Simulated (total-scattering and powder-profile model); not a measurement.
# Preferred orientation in the powder pattern of BaTiO₃

BaTiO₃ in the orthorhombic space group C222₁, with a = 5.777 Å, b = 9.950 Å and c = 14.019 Å (computed by DFT). The lines were simulated for X-rays of 0.4138 Å, once for crystallites that point in all directions alike and once for a sample with a preferred orientation. Lines that stand closer than their width are drawn as one, and each pattern is scaled to its own strongest.

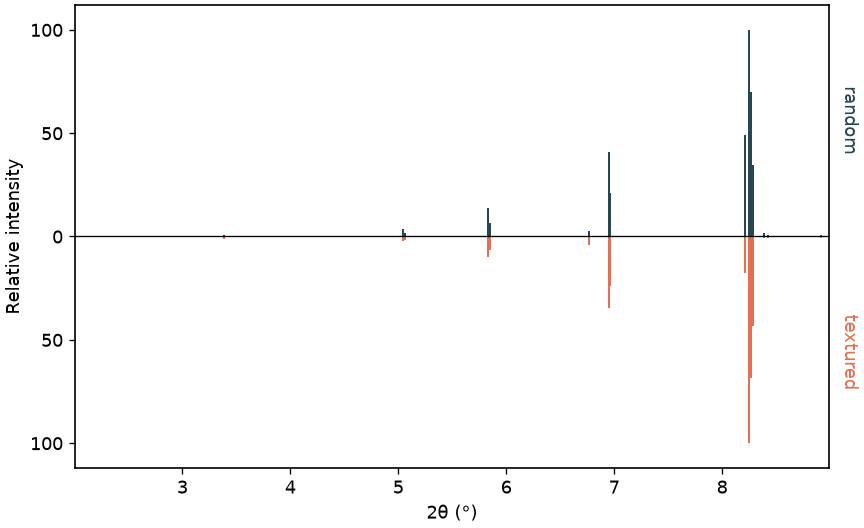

The clearest sign is the peak at 8.2°, (200): 49 % of the strongest in the random powder, 17 % in the textured one. The texture follows the March–Dollase function with parameter 1.5, over 1: crystallites lie mostly with (110) planes standing on the sample's surface, as needles do, and reflections of planes near to (110) lose. Positions don't change, so such a pattern still fits the lattice but not the intensities that the structure alone would give. Whether BaTiO₃ takes this structure at room conditions isn't tested here.
